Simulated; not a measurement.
# I on the As site in AlAs: how the atoms around it move

I on the As site in AlAs, a crystal with space group F4̄3m: charge state +2, in a supercell of 54 atoms. The atoms were relaxed with r²SCAN.

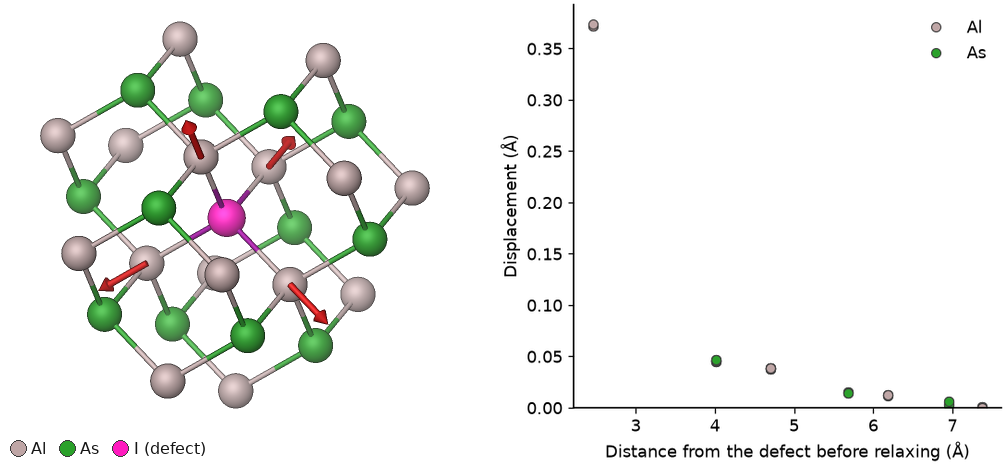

Left: the surroundings of the defect before relaxing, with arrows 4 times as long as the displacements. Right: how far each other atom moves.

The nearest neighbours of the I atom are four Al. Their distance from it grows from 2.46 to 2.83 Å on average. The largest displacement of another atom is 0.37 Å; beyond 6.0 Å, half the shortest distance between a defect and its periodic image, no atom moves by more than 0.02 Å.

Cost of the run (relaxation of atoms, r2SCAN, Al27As26I, 54 atoms, charge +2, k-mesh 2×2×2, cutoff 500 eV): 7.8 min of wall time on 4 threads of Arm Neoverse V2, shared host.
